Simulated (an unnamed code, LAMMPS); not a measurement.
# Relaxing water on AlN(10-10), from a frame at 360 K (216 atoms)

Wanted: the relaxed structure of water on AlN(10-10), from a frame at 360 K (216 atoms) and its electronic structure.

Calculated with the unnamed code; Kohn-Sham DFT, PBE+D3(BJ), PAW (set soft_2), plane waves.

## 1. The starting structure

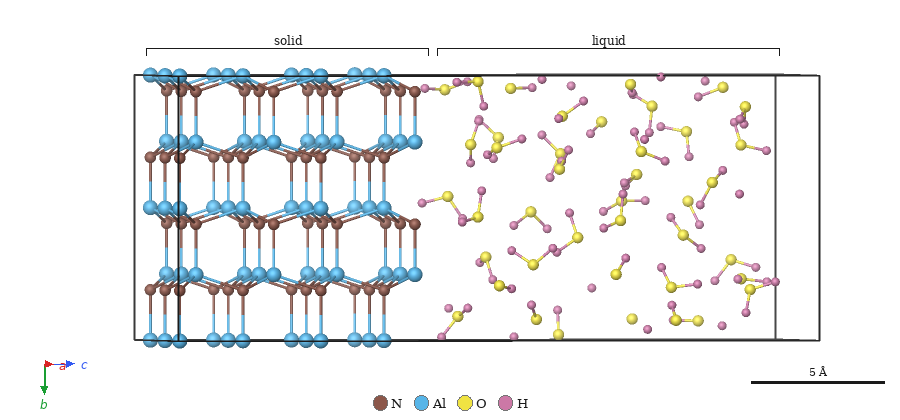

The cell as given, from the side, with the c axis across the page (nitrogen brown, aluminium blue, oxygen yellow, hydrogen pink). Bonds to atoms that aren't drawn are left out. Some periodic images of atoms are drawn too.

The cell holds 216 atoms: 48 N, 48 Al, 40 O and 80 H. Cell: a = 9.336 Å, b = 9.964 Å, c = 24.485 Å, α = 90.0°, β = 90.0°, γ = 90.0°. It derives from AlN (AlN(10-10), 4 layers, 3 x 2 surface cells, a = 3.112 A, c = 4.982 A). 40 H2O placed at random, at 0.997 g/cm³, on a fixed slab of AlN(10-10), 4 layers, 3 x 2 surface cells, a = 3.112 Å, c = 4.982 Å, filling the gap to the slab's periodic image; overlaps pushed apart, then 10 ps at 400 K with SPC/E water (Berendsen, Grigera and Straatsma, J. Phys. Chem. 91, 6269 (1987)); UFF radii (Rappe et al., J. Am. Chem. Soc. 114, 10024 (1992)) and scaled formal charges on the fixed solid. Snapshot after 20 ps at 360 K and fixed volume. Regions: solid, 96 atoms (48 N and 48 Al); liquid, 120 atoms (40 O and 80 H).

What the set-up can't give: The network of contacts between molecules at the start is that of the classical potential that made the cell. The Brillouin zone is sampled at Γ only, in a cell whose shortest periodic width is 9 Å.

## 2. Making the structure

A classical potential supplies the starting structure, since it reaches far longer times than DFT.

This step: classical MD, SPC/E water (Berendsen, Grigera and Straatsma, J. Phys. Chem. 91, 6269 (1987)); UFF radii (Rappe et al., J. Am. Chem. Soc. 114, 10024 (1992)) and scaled formal charges on the fixed solid (LAMMPS 22 Jul 2025 - Update 4).

File in.lmp:

```
# water on AlN(10-10)
units real
atom_style full
boundary p p p
bond_style harmonic
angle_style harmonic
dihedral_style opls
improper_style harmonic
special_bonds lj 0 0 0.5 coul 0 0 0.75
read_data data.lmp
group solid id <= 96
group liq subtract all solid
fix hold solid setforce 0 0 0
neigh_modify exclude group solid solid
neigh_modify delay 0 every 1 check yes one 4000
comm_modify cutoff 12.0
timestep 0.5
thermo_style custom step time temp pe press density
compute tl liq temp
thermo_modify temp tl
thermo_modify norm yes
# push overlapping molecules apart
pair_style soft 2.6
pair_coeff * * 0.0
variable a equal ramp(1,60)
fix ad all adapt 1 pair soft a * * v_a
velocity liq create 400 410671 mom yes dist gaussian
fix lim liq nve/limit 0.03
fix lan liq langevin 400 400 50 410672 zero yes
thermo 1000
run 3000 post no
unfix ad
pair_style lj/cut/coul/long 8.4
pair_modify mix arithmetic
# [... 23 lines left out ...]
compute msd liq msd com yes
thermo 5000
fix md liq nvt temp 360 360 100
run 20000 post no
print "== T360: mean square displacement over the hold $(c_msd[4]:%.2f) A^2"
unfix md
uncompute msd
write_dump all custom T360.dump id type xs ys zs modify sort id
```

On the command line:

```bash
$ lmp -in in.lmp -log none -nocite
```

Numbers of over 12 decimals in the logs are rounded to 6 here.

The log of the run:

```text
LAMMPS (22 Jul 2025 - Update 4)
Reading data file ...
  orthogonal box = (0 0 0) to (9.336 9.964 24.48547)
  216 atoms
  orthogonal box = (0 0 0) to (9.336 9.964 24.48547)
  80 bonds
  40 angles
WARNING: Temperature for thermo pressure is not for group all
   Step          Time           Temp          PotEng         Press         Density
         0   0              400            0.18905892     5423.7899      1.9596706
      1000   500            398.91185      0.50187758     19575.994      1.9596706
      2000   1000           383.65961      0.39321434     18043.485      1.9596706
[... 35 lines left out ...]
[... 4 lines left out ...]
5000 steps with 216 atoms
WARNING: Neighbor exclusions used with KSpace solver may give inconsistent Coulombic energies
   Step          Time           Temp          PotEng         Press         Density
[... 2 lines left out ...]
     25000   24000          409.11085     -19.891663      2764.6489      1.9596706
     30000   29000          384.67965     -19.894473      193.78295      1.9596706
     35000   34000          370.32091     -19.871047      1808.8643      1.9596706
     37000   36000          360.51332     -19.910033      2162.4878      1.9596706
20000 steps with 216 atoms
== T360: mean square displacement over the hold 33.91 A^2
```

The input also reads data.lmp (atoms, bonds and types; not printed here).

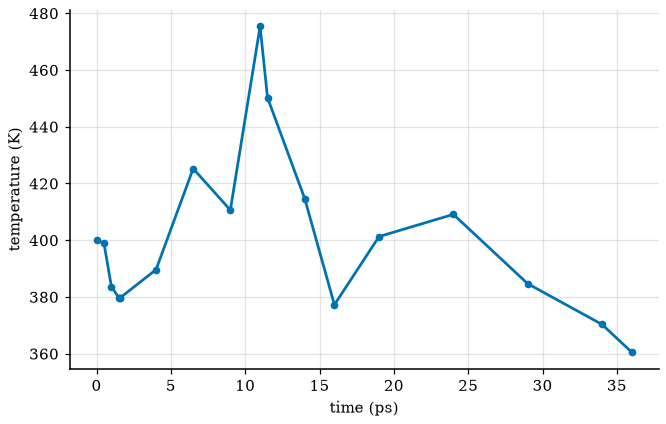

Temperature, plotted against time.

## 3. Single point at the start

A single point comes first, to see the forces before anything moves.

File input.yaml:

```yaml
crystal:
  lattice:
    - [9.336, 0.0, 0.0]
    - [0.0, 9.964, 0.0]
    - [0.0, 0.0, 24.48547]
  atoms:
    - { symbol: "N", position: [0.18333, 0.05997, 0.14676] }
    - { symbol: Al, position: [0.18333, 0.25, 0.14676] }
    - { symbol: Al, position: [0.18333, 0.0, 0.0] }
    - { symbol: "N", position: [0.18333, 0.30997, 0.0] }
    - { symbol: "N", position: [0.01667, 0.05997, 0.03669] }
    - { symbol: Al, position: [0.01667, 0.25, 0.03669] }
    - { symbol: Al, position: [0.01667, 0.0, 0.11007] }
    - { symbol: "N", position: [0.01667, 0.30997, 0.11007] }
    - { symbol: "N", position: [0.18333, 0.05997, 0.3669] }
    - { symbol: Al, position: [0.18333, 0.25, 0.3669] }
    - { symbol: Al, position: [0.18333, 0.0, 0.22014] }
    - { symbol: "N", position: [0.18333, 0.30997, 0.22014] }
    - { symbol: "N", position: [0.01667, 0.05997, 0.25683] }
    - { symbol: Al, position: [0.01667, 0.25, 0.25683] }
    - { symbol: Al, position: [0.01667, 0.0, 0.3302] }
    - { symbol: "N", position: [0.01667, 0.30997, 0.3302] }
    - { symbol: "N", position: [0.18333, 0.55997, 0.14676] }
    - { symbol: Al, position: [0.18333, 0.75, 0.14676] }
    - { symbol: Al, position: [0.18333, 0.5, 0.0] }
    - { symbol: "N", position: [0.18333, 0.80997, 0.0] }
    - { symbol: "N", position: [0.01667, 0.55997, 0.03669] }
    - { symbol: Al, position: [0.01667, 0.75, 0.03669] }
    - { symbol: Al, position: [0.01667, 0.5, 0.11007] }
    - { symbol: "N", position: [0.01667, 0.80997, 0.11007] }
    - { symbol: "N", position: [0.18333, 0.55997, 0.3669] }
    - { symbol: Al, position: [0.18333, 0.75, 0.3669] }
    - { symbol: Al, position: [0.18333, 0.5, 0.22014] }
    - { symbol: "N", position: [0.18333, 0.80997, 0.22014] }
    - { symbol: "N", position: [0.01667, 0.55997, 0.25683] }
    - { symbol: Al, position: [0.01667, 0.75, 0.25683] }
    - { symbol: Al, position: [0.01667, 0.5, 0.3302] }
    - { symbol: "N", position: [0.01667, 0.80997, 0.3302] }
    [... 178 atom lines left out ...]
    - { symbol: O, position: [0.74204, 0.02255, 0.47279] }
    - { symbol: H, position: [0.79076, 0.02477, 0.43643] }
    - { symbol: H, position: [0.71425, 0.11575, 0.48361] }
    - { symbol: O, position: [0.40189, 0.04685, 0.8782] }
    - { symbol: H, position: [0.39574, 0.0827, 0.84012] }
    - { symbol: H, position: [0.39505, 0.94672, 0.87735] }
kpoints:
  mp_grid: { grid: [1, 1, 1] }
hamiltonian:
  xc: pbe
  dispersion: d3bj
scf:
  occupations: { method: fixed }
output:
  forces: true
  stress: true
  populations: intrinsic
  dos:
    method: { smearing: { sigma: 0.15 } }
    de: 0.1
    projected: { site_lists: { Al: [Al], H: [H], "N": ["N"], O: [O] } }
  eigenvalues: true
```

On the command line:

```bash
$ dft run input.yaml --threads 4 --pin off --max-ram 8192MiB --backend cpu --events-out ev --progress --plain --runs-dir out
```

The log of the run:

```text
Engine: dft, aarch64-unknown-linux-gnu
Pseudopotentials: kind: paw
Pseudopotential: N, paw, valence charge 5, recommended cutoff 420 eV (normal), N.paw
Pseudopotential: Al, paw, valence charge 3, recommended cutoff 420 eV (normal), Al.paw
Pseudopotential: O, paw, valence charge 6, recommended cutoff 420 eV (normal), O.paw
Pseudopotential: H, paw, valence charge 1, recommended cutoff 420 eV (normal), H.paw
[... 5 lines on functional and potentials left out ...]
Crystal: 216 atoms, lattice volume = 2277.734 Å³
Basis set: ecut = 420 eV, 44575 PW (Γ), exchange–correlation on 128×144×360 points (8 copies of the dense FFT grid, shifted against one another)
Bands: 568, of which v1, the nominal top of the filled ones, is band 352 counted from 1 (351 counted from 0)
Symmetry: 1 space group operations
Space group: P1 (ITA 1), of the structure as read, at distance tolerance 1.3e-4 Å
k-points: 1
[... 9 lines on functional and potentials left out ...]
Initial density: superposition of atomic densities (neutral atoms: chi_scale 0, normalization atom), corrected by the library's trained network
Initial wavefunctions: pseudopotential atomic-orbital guess
Functional: x = pbe(κ = 0.804, μ = 0.219515), c = pbe(β = 0.066725)
SCF iter   1: F=—  HF=-68343.073711 eV  |F-HF|=—  |Δ(HF+E_count)|=         —  Δρ=3.35e-3  dr2=3.68e-1  ethr=1.77e-3  ⟨swp⟩=5.0  Hψ=2051  notcnv=0  defer=214
preconditioner: auto → Resta (q_TF=auto, 2.243 Å⁻¹)  ε∞=2.9  [insulator: Δε(μ)=1.518 eV  Ē_g=14.822 eV  n_scr=420 (ndim 8)  ℏωp=20.6 eV  f_vac=0.146  ε∞_Penn≈2.9]
SCF iter   2: F=—  HF=-68342.975755 eV  |F-HF|=—  |Δ(HF+E_count)|=   9.80e-2  Δρ=1.73e-3  dr2=7.67e-2  ethr=5.22e-5  ⟨swp⟩=2.0  Hψ=881  notcnv=0  defer=214
SCF iter   3: F=—  HF=-68342.953917 eV  |F-HF|=—  |Δ(HF+E_count)|=   2.18e-2  Δρ=7.56e-4  dr2=2.47e-2  ethr=1.09e-5  ⟨swp⟩=3.0  Hψ=636  notcnv=0  defer=214
SCF iter   4: F=—  HF=-68342.951501 eV  |F-HF|=—  |Δ(HF+E_count)|=   2.42e-3  Δρ=3.09e-4  dr2=3.35e-3  ethr=3.50e-6  ⟨swp⟩=3.0  Hψ=674  notcnv=0  defer=214
SCF iter   5: F=—  HF=-68342.951804 eV  |F-HF|=—  |Δ(HF+E_count)|=   3.03e-4  Δρ=1.89e-4  dr2=9.81e-4  ethr=4.76e-7  ⟨swp⟩=2.0  Hψ=659  notcnv=0  defer=214
SCF iter   6: F=—  HF=-68342.951858 eV  |F-HF|=—  |Δ(HF+E_count)|=   5.43e-5  Δρ=5.92e-5  dr2=9.31e-5  ethr=1.39e-7  ⟨swp⟩=2.0  Hψ=670  notcnv=0  defer=214
SCF iter   7: F=—  HF=-68342.949333 eV  |F-HF|=—  |Δ(HF+E_count)|=   2.52e-3  Δρ=2.96e-5  dr2=2.33e-5  ethr=1.32e-8  ⟨swp⟩=2.0  Hψ=965  notcnv=0  defer=212
SCF iter   8: F=—  HF=-68342.949341 eV  |F-HF|=—  |Δ(HF+E_count)|=   7.93e-6  Δρ=1.26e-5  dr2=4.56e-6  ethr=3.31e-9  ⟨swp⟩=2.0  Hψ=674  notcnv=0  defer=212
SCF iter   9: F=—  HF=-68342.949343 eV  |F-HF|=—  |Δ(HF+E_count)|=   1.54e-6  Δρ=4.48e-6  dr2=5.52e-7  ethr=6.47e-10  ⟨swp⟩=2.0  Hψ=632  notcnv=0  defer=213
SCF iter  10: F=—  HF=-68342.949343 eV  |F-HF|=—  |Δ(HF+E_count)|=   3.93e-7  Δρ=2.34e-6  dr2=1.42e-7  ethr=7.84e-11  ⟨swp⟩=2.0  Hψ=704  notcnv=0  defer=213
SCF iter  11: F=-68342.949343 eV  HF=-68342.949343 eV  |F-HF|=8.79e-9  |Δ(HF+E_count)|=   4.60e-8  Δρ=7.59e-7  dr2=1.72e-8  ethr=1.42e-11  ⟨swp⟩=27.0  Hψ=4273  notcnv=0
SCF 1 converged in 11 iterations: F = -68342.949343 eV  dr2 = 1.72e-8
  greatest PAW one-centre occupation: 0.867 electrons in one spin orbital (limit 2), on the O atom at site 192 (counted from 0), in its partial waves of l = 0
SCF converged after 11 iterations
Free energy (F): -68342.949343 eV
Harris-Foulkes:  -68342.949343 eV  (|F-HF|=8.79e-9)
Internal energy: -68342.949343 eV  (E = F + TS)
E sigma→0 (E₀):  -68342.949343 eV
Fermi energy:    2.814390 eV
--- Per-component energies (eV) ---
  E_band       = -2986.126876
  E_kinetic    = 15662.120074
  E_local      = -52852.599570  (includes V_loc(G=0)·N_el)
  E_nonlocal   = 4715.076330
  E_hartree    = 20943.834771
  E_xc         = -8491.074367
  E_vxc        = -9785.365587  (∫ρ·V_xc dr)
  E_paw        = -34945.259067  (= ΣΔE_a)
  E_vpaw       = -2613.040497  (= ΣTr[D̂ρ^β])
  E_aug_tail   = 0.012614  (compensation charges beyond the density's cutoff)
  E_ewald      = -13348.222993
  E_disp       = -26.837134  (pairwise vdW)
  E_smearing   = -0.000000  (= −TS)
  E_closure    = -0.000000  (closes the sum)
  Σ components = -68342.949343   (vs F -68342.949343, Δ=0.00e0)
--- Forces (eV/Å), atoms counted from 1 ---
  atom   1  N      0.01213737    -0.13008565    -0.34070109
  atom   2  Al    -0.03907160     0.26543036    -0.17419499
  atom   3  Al    -0.00316308    -1.36426946     1.68309194
  atom   4  N      0.12259324     0.71978683     0.57692121
  atom   5  N      0.00321760     0.01535919    -1.22084701
  atom   6  Al     0.01653210     1.31924357    -1.72549129
  atom   7  Al     0.01326462    -0.26403329     0.30801767
  atom   8  N     -0.00955464    -0.23126021     0.65468260
  atom   9  N      0.09550252     0.67610138    -0.49293657
  atom  10  Al     0.28514778    -1.57390931    -1.75650965
  atom  11  Al     0.04276419     0.23979125     0.18161852
  atom  12  N     -0.02603728    -0.12899205     0.28952987
  atom  13  N      0.02138384    -0.19229413    -0.52954777
  atom  14  Al     0.00610296    -0.28692814    -0.38589565
[...]
atom 215  H     -0.43310423    -0.72742091     0.05604484
  atom 216  H      0.43698948     0.91701460    -0.39887886
  max |Σ_I F_I| component: 1.04e-3 eV/Å
--- Stress (GPa, compression-positive) ---
       -1.270438      -0.271518       0.061664
       -0.271518      -4.395600       0.188460
        0.061664       0.188459      -2.182643
  P = ⅓ Tr σ = -2.6162 GPa (-26.162 kbar)
--- Band table (eV) ---
  k-point 0: bands = ["-18.3161", "-17.8252", "-17.7850", "-17.6916", [... 552 levels ...], "13.4061", "13.4280", "13.4351", "13.4560", "13.4647", "13.4804", "13.4951", "13.5212", "13.5574", "13.5882", "13.5981", "13.6260"]
--- intrinsic populations: 216 sites ---
  site symbol       q [e]
     0      N      6.0952
     1     Al      1.9062
     2     Al      1.8649
[...]
215      H      0.6036
  spilling = 0.000000 (of n_electrons = 704.000000)
```

The job ended after 53 s (4 threads of Arm Neoverse V2, shared host; peak memory 3.5 GiB).

The run gave:

- free energy: -68342.9493 eV
- free energy per atom: -316.4025 eV/atom
- SCF cycles: 11
- pressure: -2.616 GPa
- r.m.s. force component: 0.6445 eV/Å
- longest force: 2.691 eV/Å
- Fermi energy: 2.814 eV
- gap (highest filled to lowest empty level): 1.363 eV

The r.m.s. force component of 0.64 eV/Å and the pressure of -2.6 GPa set the starting point.

Neighbours are counted within 1.21 Å (H-O), 2.27 Å (Al-N).

Length of the force by element and coordination:

```
element  coordination  atoms  mean length of the force (eV/Å)  spread  least  most
     Al           all     48                             1.23   0.890  0.272  2.69
     Al             3     12                             2.32   0.280   1.64  2.69
     Al             4     36                            0.868   0.711  0.272  2.17
      H           all     80                            0.930   0.292  0.136  1.55
      N           all     48                            0.824   0.384  0.266  1.45
      N             3     12                             1.03   0.161  0.799  1.32
      N             4     36                            0.757   0.412  0.266  1.45
      O           all     40                            0.876   0.549  0.206  2.19
```

(Part 1 of 3 ends here.)

[Logs are printed without paths, hosts, clocks, repeated set-up lines and the standing remarks that a program may print on its own settings, such as how far it seeks lower states.]

[Hosts, paths, dates, database ids (printed as entryN), source tags and the programs' standing remarks are cut or masked in the printed files.]
